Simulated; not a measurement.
# Magnetic order in a calculation of TiI₃

TiI₃ (space group C2/c, No. 15). Collinear spins, PBEsol+U. Red arrows stand for moments up, blue ones for moments down; the arrows' direction in space is only a way to draw them. Other atoms are drawn small. Thin lines mark a cell that repeats in the calculation.

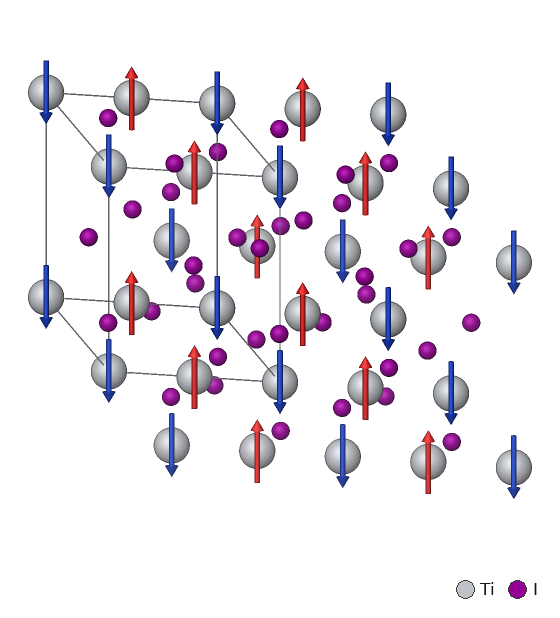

The Ti atoms carry 0.88 μB each, as the program attributes them to the atoms. Counted once each, as many moments point up as down, so the order is antiferromagnetic; the picture shows some atoms more than once. Seen from any one Ti atom, both Ti at 3.26 Å are antiparallel; both Ti at 6.52 Å are parallel. Whether this order is the lowest in energy takes runs of other orders to tell.

Cost of the run (SCF and magnetic anisotropy, from a saved state, PBEsol+U, spin-polarised, TiI3, 8 atoms, k-mesh 6×6×6, cutoff 420 eV): 7.3 min of wall time on 4 threads of Arm Neoverse V2, shared host. The earlier runs whose files it reads are not counted.
